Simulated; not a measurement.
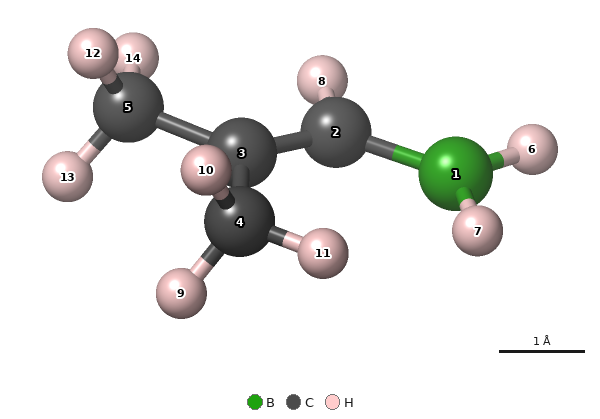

**Figure 1.** The input geometry (ball-and-stick view, seen at a tilt; atoms are numbered from 1 in the order of the input). Bond lengths as drawn: B–C 1.52 Å, B–H 1.20 Å, C–C 1.35 to 1.49 Å and C–H 1.09 to 1.10 Å.

C4H9B: molecular dynamics

- system: C4H9B, SMILES BC=C(C)C
- method: RKS BLYP-d3bjatm/def2-SVP

The geometry comes from this level: PBE0-D4/def2-TZVP. Figures and captions count atoms from 1; the log counts them from 0 in places.

The input:
```yaml
crystal:
  periodic: [false, false, false]
  atoms:
    - {symbol: B, position_ang: [-1.993766, 1.088581, 0.165840]}
    - {symbol: C, position_ang: [-1.003505, 0.024187, 0.616759]}
    - {symbol: C, position_ang: [0.217344, -0.218858, 0.083486]}
    - {symbol: C, position_ang: [0.802746, 0.537392, -1.060949]}
    - {symbol: C, position_ang: [1.096682, -1.299247, 0.620740]}
    - {symbol: H, position_ang: [-3.047649, 1.199545, 0.725493]}
    - {symbol: H, position_ang: [-1.764182, 1.836844, -0.741104]}
    - {symbol: H, position_ang: [-1.277992, -0.622455, 1.450230]}
    - {symbol: H, position_ang: [1.033165, -0.148953, -1.882747]}
    - {symbol: H, position_ang: [1.756015, 0.986616, -0.762745]}
    - {symbol: H, position_ang: [0.143434, 1.319156, -1.428325]}
    - {symbol: H, position_ang: [2.052787, -0.882133, 0.955224]}
    - {symbol: H, position_ang: [1.338663, -2.021722, -0.166311]}
    - {symbol: H, position_ang: [0.633258, -1.828054, 1.453210]}
basis:
  gaussian: {orbitals: def2-SVP}
hamiltonian: {xc: {name: BLYP}, dispersion: d3bjatm}
md: {timestep: 2 fs, n_steps: 20, ensemble: nve, temperature: 500, initial_velocities: maxwell_boltzmann, seed: 789}
```

Hardware: 4 threads of Arm Neoverse V2, 23 GiB of memory available, shared host.

Launch command:
```bash
dft run in.yaml --threads 4 --pin off --events-out ev --progress --plain --max-ram 10444MiB
```

What the program printed:
```
Functional definition: BLYP
  name "BLYP"
  cite "Becke, Phys. Rev. A 38, 3098 (1988) doi:10.1103/PhysRevA.38.3098"
  cite "Lee, Yang & Parr, Phys. Rev. B 37, 785 (1988) doi:10.1103/PhysRevB.37.785"
  parameter beta = 0.0042
  parameter a = 0.04918
  parameter b = 0.132
  parameter c = 0.2533
  parameter d = 0.349
  exchange = b88_x(beta = beta)
  correlation = lyp_c(a = a, b = b, c = c, d = d)
1308 factors; their error is unknown
mean field evaluation 1: about -4950.0096 eV, gradient 7.0e1 eV
mean field evaluation 2: about -4934.1351 eV, gradient 1.0e2 eV
mean field evaluation 4: about -4963.1049 eV, gradient 1.2e1 eV
mean field evaluation 8: about -4963.5243 eV, gradient 1.6e-1 eV
mean field evaluation 16: about -4963.4670 eV, gradient 2.3e-4 eV
mean field -4963.46695059 eV, -182.4040460753 hartree, gradient 3.3e-5 eV, S^2 0.000000; 0 other end points of the search recorded, 0 dependent functions left out
the calculation of the forces begins
reference -4963.46730189 eV, -182.4040589853 hartree; 19, 19 occupied and 96, 96 virtual orbitals, 1308 factors
md step     0: t =     0.00 fs  T =   500.0 K  F+E_penalty+E_count = -4964.04675753 eV  E_kin = 0.775560 eV  conserved = -4963.27119754 eV  (29 SCF iters)
these checks for a lower state are left out or cut short: starts, cluster_reference, orbital_swaps, neighbouring_geometries, increment
1308 factors; their error is unknown
mean field -4963.18050541 eV, -182.3935194094 hartree, gradient 8.4e-6 eV, S^2 0.000000; 0 other end points of the search recorded, 0 dependent functions left out
[... from here on the field's lines of each further geometry are left out, up to the last ...]
md step     1: t =     2.00 fs  T =   369.7 K  F+E_penalty+E_count = -4963.75998263 eV  E_kin = 0.573442 eV  conserved = -4963.18654097 eV  (31 SCF iters, 5 dispersion substeps)
md step     2: t =     4.00 fs  T =   300.6 K  F+E_penalty+E_count = -4963.69223131 eV  E_kin = 0.466192 eV  conserved = -4963.22603931 eV  (32 SCF iters, 5 dispersion substeps)
md step     3: t =     6.00 fs  T =   233.4 K  F+E_penalty+E_count = -4963.57706911 eV  E_kin = 0.362091 eV  conserved = -4963.21497781 eV  (31 SCF iters, 5 dispersion substeps)
md step     4: t =     8.00 fs  T =   201.5 K  F+E_penalty+E_count = -4963.49956786 eV  E_kin = 0.312580 eV  conserved = -4963.18698832 eV  (31 SCF iters, 5 dispersion substeps)
md step     5: t =    10.00 fs  T =   332.6 K  F+E_penalty+E_count = -4963.77082368 eV  E_kin = 0.515948 eV  conserved = -4963.25487554 eV  (31 SCF iters, 5 dispersion substeps)
md step     6: t =    12.00 fs  T =   328.6 K  F+E_penalty+E_count = -4963.70832411 eV  E_kin = 0.509659 eV  conserved = -4963.19866529 eV  (32 SCF iters, 5 dispersion substeps)
md step     7: t =    14.00 fs  T =   324.9 K  F+E_penalty+E_count = -4963.73558128 eV  E_kin = 0.503955 eV  conserved = -4963.23162624 eV  (32 SCF iters, 5 dispersion substeps)
md step     8: t =    16.00 fs  T =   281.6 K  F+E_penalty+E_count = -4963.65820761 eV  E_kin = 0.436777 eV  conserved = -4963.22143025 eV  (31 SCF iters, 5 dispersion substeps)
md step     9: t =    18.00 fs  T =   189.3 K  F+E_penalty+E_count = -4963.49808661 eV  E_kin = 0.293582 eV  conserved = -4963.20450456 eV  (32 SCF iters, 5 dispersion substeps)
md step    10: t =    20.00 fs  T =   207.9 K  F+E_penalty+E_count = -4963.55257818 eV  E_kin = 0.322475 eV  conserved = -4963.23010287 eV  (32 SCF iters, 5 dispersion substeps)
md step    11: t =    22.00 fs  T =   188.4 K  F+E_penalty+E_count = -4963.49949905 eV  E_kin = 0.292303 eV  conserved = -4963.20719577 eV  (31 SCF iters, 5 dispersion substeps)
md step    12: t =    24.00 fs  T =   200.8 K  F+E_penalty+E_count = -4963.53408472 eV  E_kin = 0.311476 eV  conserved = -4963.22260875 eV  (32 SCF iters, 5 dispersion substeps)
md step    13: t =    26.00 fs  T =   242.4 K  F+E_penalty+E_count = -4963.60392187 eV  E_kin = 0.375974 eV  conserved = -4963.22794752 eV  (32 SCF iters, 5 dispersion substeps)
md step    14: t =    28.00 fs  T =   206.5 K  F+E_penalty+E_count = -4963.53236281 eV  E_kin = 0.320260 eV  conserved = -4963.21210257 eV  (32 SCF iters, 5 dispersion substeps)
md step    15: t =    30.00 fs  T =   255.1 K  F+E_penalty+E_count = -4963.61275356 eV  E_kin = 0.395652 eV  conserved = -4963.21710180 eV  (32 SCF iters, 5 dispersion substeps)
md step    16: t =    32.00 fs  T =   271.9 K  F+E_penalty+E_count = -4963.65225745 eV  E_kin = 0.421741 eV  conserved = -4963.23051605 eV  (32 SCF iters, 5 dispersion substeps)
md step    17: t =    34.00 fs  T =   247.9 K  F+E_penalty+E_count = -4963.59682078 eV  E_kin = 0.384542 eV  conserved = -4963.21227913 eV  (32 SCF iters, 5 dispersion substeps)
md step    18: t =    36.00 fs  T =   301.4 K  F+E_penalty+E_count = -4963.69611212 eV  E_kin = 0.467507 eV  conserved = -4963.22860497 eV  (30 SCF iters, 5 dispersion substeps)
md step    19: t =    38.00 fs  T =   285.6 K  F+E_penalty+E_count = -4963.66369887 eV  E_kin = 0.442950 eV  conserved = -4963.22074881 eV  (31 SCF iters, 5 dispersion substeps)
the calculation of the forces begins
reference -4963.10020649 eV, -182.3905684782 hartree; 19, 19 occupied and 96, 96 virtual orbitals, 1308 factors
1308 factors; their error is unknown
mean field evaluation 192: about -4963.0997 eV, gradient 3.0e-1 eV
mean field -4963.09985640 eV, -182.3905556128 hartree, gradient 1.7e-5 eV, S^2 0.000000; 1 other end points of the search recorded, 0 dependent functions left out
the calculation of the forces begins
reference -4963.10020649 eV, -182.3905684782 hartree; 19, 19 occupied and 96, 96 virtual orbitals, 1308 factors
md step    20: t =    40.00 fs  T =   300.7 K  F+E_penalty+E_count = -4963.66786085 eV  E_kin = 0.466421 eV  conserved = -4963.20143991 eV  (30 SCF iters, 5 dispersion substeps)
```

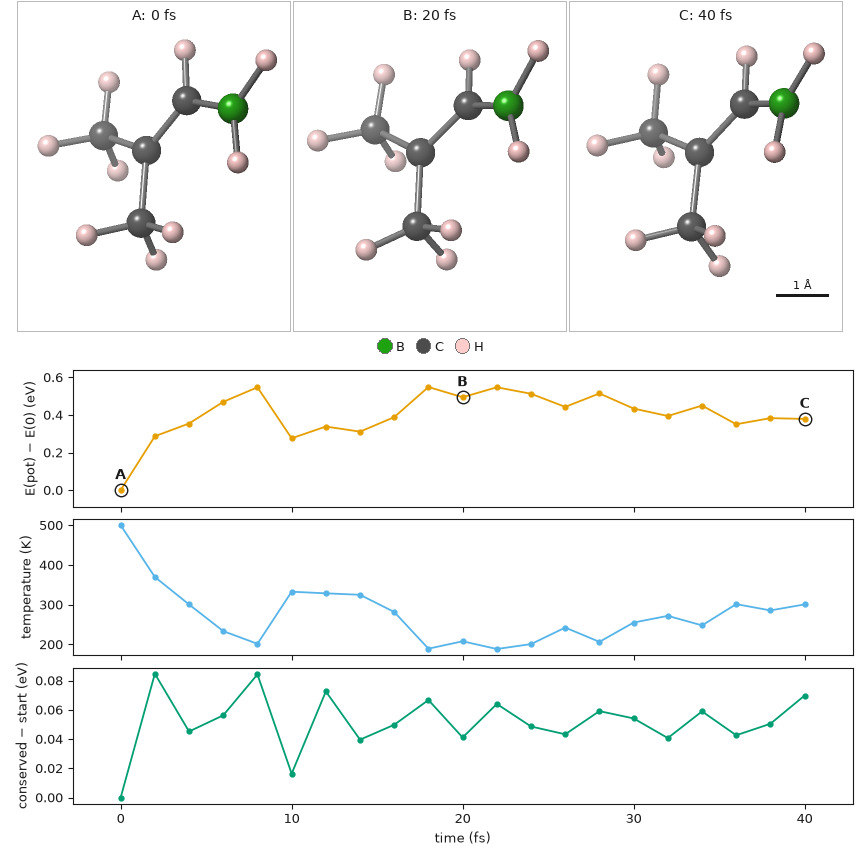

**Figure 2.** Frames of the molecular dynamics (ball-and-stick, seen at a tilt) above the curves, on which the letters mark them. The trajectory kept here has 21 frames over 40 fs. The temperature starts at 500 K, ranges from 188 to 500 K and averages 246 K over the second half. The potential energy ends 0.379 eV above its first value. The conserved quantity stays within 0.085 eV. After an unweighted best fit of the last frame on the first, the root-mean-square displacement is 0.23 Å.

```
Total energy: -4963.66821094 eV, -182.4114422569 hartree
Atom 0 at    -2.032849     1.117169     0.273142 Å, force     1.867294     0.322632    -0.846212 eV/Å
Atom 1 at    -1.048762    -0.056706     0.503518 Å, force    -0.071216     2.098125    -1.622513 eV/Å
Atom 2 at     0.226759    -0.249185     0.039767 Å, force    -0.370037     0.487633    -1.233673 eV/Å
Atom 3 at     0.857138     0.543049    -1.114795 Å, force    -0.938406     0.892708     0.195459 eV/Å
Atom 4 at     1.103334    -1.264621     0.689861 Å, force     0.486787     0.811335     1.897244 eV/Å
Atom 5 at    -3.029546     1.186005     0.882615 Å, force    -1.004621    -0.017226     0.395662 eV/Å
Atom 6 at    -1.653813     2.075041    -0.409534 Å, force    -0.362233    -0.261040     0.097357 eV/Å
Atom 7 at    -1.372841    -0.687491     1.258002 Å, force    -0.545105    -1.944024     1.991038 eV/Å
Atom 8 at     0.852103     0.007416    -2.077658 Å, force     0.093588    -0.608911    -0.064369 eV/Å
Atom 9 at     1.910401     0.739908    -0.852359 Å, force     0.166703     0.271571    -0.170860 eV/Å
Atom 10 at     0.298957     1.505983    -1.393504 Å, force     0.579269    -0.840954     0.704698 eV/Å
Atom 11 at     2.062683    -0.688029     0.999900 Å, force    -0.853969    -1.064571    -0.295948 eV/Å
Atom 12 at     1.354849    -2.155495     0.104891 Å, force     0.270262    -0.178872    -0.480736 eV/Å
Atom 13 at     0.563542    -1.605826     1.628119 Å, force     0.681686     0.031593    -0.567146 eV/Å
Dipole moment:     0.410525    -0.270641    -0.061484 e Å
```

Trajectory as extended XYZ (Å, eV, eV/Å), 7 of the 21 frames kept, from step=0 to step=20:
```
14
Properties=species:S:1:pos:R:3:forces:R:3 step=0 time_fs=0.0 energy=-4964.04676 temperature=500.0
B    -1.9938    1.0886    0.1658   -0.0401  -0.0235   0.0534
C    -1.0035    0.0242    0.6168   -0.7382   0.3413   0.1240
C     0.2173   -0.2189    0.0835    0.5223  -0.1340  -0.1991
C     0.8027    0.5374   -1.0609   -0.0373   0.0336  -0.0075
C     1.0967   -1.2992    0.6207   -0.0326  -0.0075   0.0290
H    -3.0476    1.1995    0.7255   -0.3600   0.0479   0.1797
H    -1.7642    1.8368   -0.7411    0.0717   0.2392  -0.2897
H    -1.2780   -0.6225    1.4502   -0.1504  -0.3063   0.4077
H     1.0332   -0.1490   -1.8827    0.1381  -0.3145  -0.4172
H     1.7560    0.9866   -0.7627    0.4794   0.2227   0.1115
H     0.1434    1.3192   -1.4283   -0.3013   0.3937  -0.2063
H     2.0528   -0.8821    0.9552    0.4913   0.1707   0.1617
H     1.3387   -2.0217   -0.1663    0.1524  -0.3689  -0.3705
H     0.6333   -1.8281    1.4532   -0.1952  -0.2944   0.4234
14
Properties=species:S:1:pos:R:3:forces:R:3 step=3 time_fs=6.0 energy=-4963.57707 temperature=233.4
B    -2.0146    1.0991    0.1794    0.2778   0.3702   0.1189
C    -1.0036    0.0155    0.5501   -0.0751  -0.6547   1.0362
C     0.2872   -0.2317    0.1206   -2.6951   2.4160  -2.1238
C     0.7754    0.5455   -1.0766    0.6219   1.0777   0.0609
C     1.0785   -1.2950    0.6215    2.1427  -1.9850   2.9520
H    -3.0074    1.1430    0.9194    0.1736   0.2283  -0.6362
H    -1.7423    1.9135   -0.7160   -0.5197  -0.2394   0.3916
H    -1.3460   -0.6563    1.3754    0.1966   0.0768  -0.1645
H     1.0033   -0.2355   -1.8440   -0.3416   0.5507  -0.3832
H     1.7880    0.9738   -0.8459   -0.2050  -0.0395  -0.0711
H     0.0993    1.4506   -1.3820    0.9180  -1.7910   0.1686
H     2.0892   -0.9215    1.0293   -0.7957  -0.2055  -0.4215
H     1.3798   -2.1096   -0.0861   -0.3553   0.2664  -0.0192
H     0.5387   -1.7237    1.5355    0.6571  -0.0711  -0.9088
14
Properties=species:S:1:pos:R:3:forces:R:3 step=7 time_fs=14.0 energy=-4963.73558 temperature=324.9
B    -2.0250    1.1178    0.2100    0.8468   0.1585  -0.4998
C    -1.0089   -0.0096    0.4950   -1.4341  -0.8952   1.9348
C     0.2839   -0.1753    0.0932   -0.0980  -1.6600   0.1293
C     0.7884    0.5598   -1.0843    1.1826  -0.2867  -1.3693
C     1.1167   -1.3419    0.7020   -0.8908   0.3194  -1.5097
H    -2.9596    1.1754    0.9280   -0.8029   0.0331   0.3761
H    -1.9061    2.0120   -0.6254    0.1098  -0.3022   0.1197
H    -1.3892   -0.7705    1.3190    0.7821   1.2012  -1.2437
H     0.8280   -0.1548   -1.9827    0.2013   0.3919   0.8191
H     1.8323    0.9772   -0.9725   -0.5647  -0.1642  -0.0279
H     0.0782    1.3228   -1.4115   -0.0557   0.5273   0.0668
H     2.0721   -0.9709    1.0485    0.8894   0.1608   0.2870
H     1.3021   -2.1735   -0.0585   -0.0705   0.7685   0.4521
H     0.5484   -1.7679    1.5281   -0.0953  -0.2525   0.4654
14
Properties=species:S:1:pos:R:3:forces:R:3 step=10 time_fs=20.0 energy=-4963.55258 temperature=207.9
B    -2.0175    1.1319    0.2333   -1.1705   0.0132   0.3105
C    -1.0371   -0.0318    0.4846    0.4565   1.7057  -1.0604
C     0.2621   -0.1659    0.0655    0.9063  -1.8370   0.9778
C     0.8218    0.5684   -1.1147   -1.2542   0.6545   0.0709
C     1.1361   -1.3613    0.7524   -0.6976   1.8825  -0.6005
H    -3.0615    1.2149    0.9321    0.6919  -0.2563  -0.2709
H    -1.9952    2.0453   -0.5725    0.5618  -0.1595  -0.0872
H    -1.3037   -0.7561    1.1954   -0.7149  -1.2352   1.5521
H     0.7541   -0.0614   -1.9960    0.4165  -0.9413  -0.5812
H     1.8256    0.9868   -1.0509    0.5387   0.1152   0.2373
H     0.0762    1.3391   -1.4120    0.3742   0.3340   0.2990
H     2.1584   -1.0169    1.0858   -0.6016  -0.1599  -0.2419
H     1.2435   -2.1101   -0.0304    0.4087  -0.5368  -0.5080
H     0.5948   -1.8617    1.5878    0.0842   0.4209  -0.0975
14
Properties=species:S:1:pos:R:3:forces:R:3 step=13 time_fs=26.0 energy=-4963.60392 temperature=242.4
B    -2.0361    1.1443    0.2613    0.4714  -0.4098  -0.7811
C    -1.0622   -0.0339    0.4723    0.7823  -0.9468   1.1209
C     0.2633   -0.2065    0.0639    0.1324  -0.1101   0.4997
C     0.8358    0.5831   -1.1531   -0.8769   0.3582   0.3301
C     1.1305   -1.3390    0.7701   -0.3007   0.1173  -1.2956
H    -3.0291    1.1842    0.9009   -0.6234   0.0077   0.5378
H    -1.9086    2.0384   -0.5539    0.3047  -0.0232   0.0392
H    -1.3311   -0.8306    1.2646    0.0449   1.0827  -0.7868
H     0.8121   -0.1308   -2.0399    0.0197   0.6696   0.4849
H     1.8816    0.9814   -1.0605   -0.3306  -0.4231   0.2186
H     0.1472    1.5015   -1.3382    0.8603  -1.3779  -0.0226
H     2.1760   -1.0688    1.0776   -0.4766   0.3852  -0.1967
H     1.2878   -2.1075   -0.0464   -0.0292   0.1266   0.5035
H     0.6416   -1.8531    1.6489    0.0216   0.5436  -0.6520
14
Properties=species:S:1:pos:R:3:forces:R:3 step=17 time_fs=34.0 energy=-4963.59682 temperature=247.9
B    -2.0474    1.1418    0.2708    0.2509  -0.9211   0.4157
C    -1.0551   -0.0454    0.4751   -0.5436  -0.9214   1.8219
C     0.2623   -0.2571    0.0734   -1.2196   1.5844  -1.4962
C     0.8400    0.5866   -1.1607    1.3880  -2.8235   1.6738
C     1.1111   -1.2915    0.7349   -0.2945  -0.7038  -1.7314
H    -3.0950    1.1525    0.9760    0.7398   0.1631  -0.7150
H    -1.7009    2.0061   -0.4806   -0.2816   0.5485  -0.2052
H    -1.4445   -0.7657    1.3286    0.8941   0.8903  -1.2986
H     0.8843   -0.0760   -2.0678   -0.2451   0.2839   0.2910
H     1.9115    0.8297   -0.9500   -0.2344   0.0636  -0.0222
H     0.3089    1.4800   -1.3463   -1.0646   1.2994  -0.3357
H     2.0696   -0.9165    1.0123    1.3749   0.7249   0.4386
H     1.3526   -2.1512    0.0431   -0.2157   0.3356   0.1542
H     0.6188   -1.6862    1.5986   -0.5487  -0.5241   1.0091
14
Properties=species:S:1:pos:R:3:forces:R:3 step=20 time_fs=40.0 energy=-4963.66786 temperature=300.7
B    -2.0328    1.1172    0.2731    1.8673   0.3226  -0.8462
C    -1.0488   -0.0567    0.5035   -0.0712   2.0981  -1.6225
C     0.2268   -0.2492    0.0398   -0.3700   0.4876  -1.2337
C     0.8571    0.5430   -1.1148   -0.9384   0.8927   0.1955
C     1.1033   -1.2646    0.6899    0.4868   0.8113   1.8972
H    -3.0295    1.1860    0.8826   -1.0046  -0.0172   0.3957
H    -1.6538    2.0750   -0.4095   -0.3622  -0.2610   0.0974
H    -1.3728   -0.6875    1.2580   -0.5451  -1.9440   1.9910
H     0.8521    0.0074   -2.0777    0.0936  -0.6089  -0.0644
H     1.9104    0.7399   -0.8524    0.1667   0.2716  -0.1709
H     0.2990    1.5060   -1.3935    0.5793  -0.8410   0.7047
H     2.0627   -0.6880    0.9999   -0.8540  -1.0646  -0.2959
H     1.3548   -2.1555    0.1049    0.2703  -0.1789  -0.4807
H     0.5635   -1.6058    1.6281    0.6817   0.0316  -0.5671
```

Summary:

```csv
quantity,value
outcome,finished
mean temperature over the second half,246 K
trajectory,"20 steps, 40 fs"
ensemble,nve
temperature in the input,500 K
time step,2 fs
potential energy (last step),−4963.6682 eV
mean-field energy (last step),−4963.1002 eV
dispersion energy (last step),−0.5680 eV
SCF solution under orbital rotations (last step),stable
largest force (length of the vector) (last step),2.836 eV/Å
dipole moment (last step),2.38 D
wall time,24 s (CPU time 89 s)
peak memory,0.51 GiB
```

So short a trajectory is not equilibrated.
